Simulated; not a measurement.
# Neighbours in Se, shell by shell

Selenium (Se) (space group P3₁21, No. 152), with a = 4.037 Å and c = 5.122 Å. The picture shows the structure after relaxing cell and atoms with PBEsol.

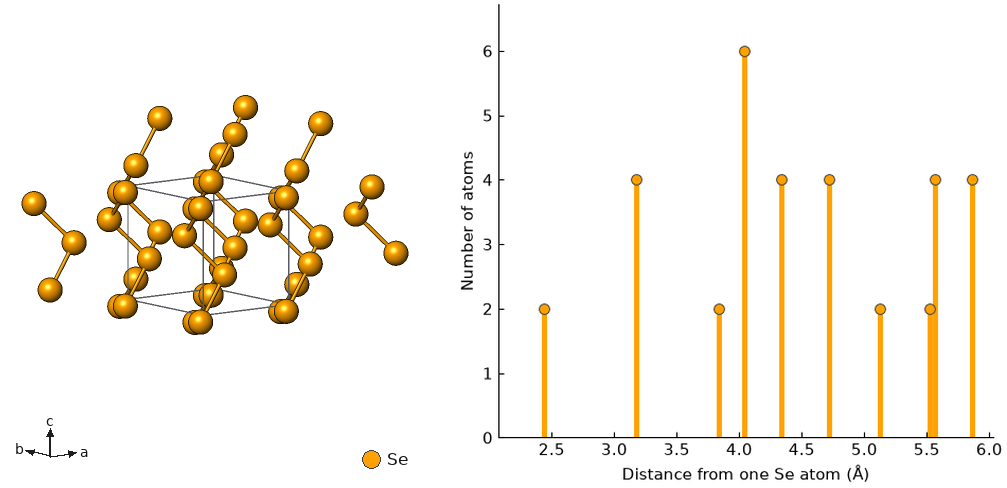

Counting outward from one Se, the atoms come in shells: 2 Se at 2.44 Å, 4 Se at 3.17 Å, 2 Se at 3.83 Å and 6 Se at 4.04 Å. A pair distribution function has its peaks at these distances, each broadened by the atoms' motion.

```
distance (Å)  element  atoms
       2.438       Se      2
       3.174       Se      4
       3.832       Se      2
       4.037       Se      6
       4.338       Se      4
       4.716       Se      4
       5.122       Se      2
       5.524       Se      2
       5.567       Se      4
       5.866       Se      4
```

The run (cell relaxation, PBEsol, Se, 3 atoms, k-mesh 12×12×8, cutoff 420 eV) took 12 s on 4 threads of AMD EPYC 7B13 (Zen 3), shared host.
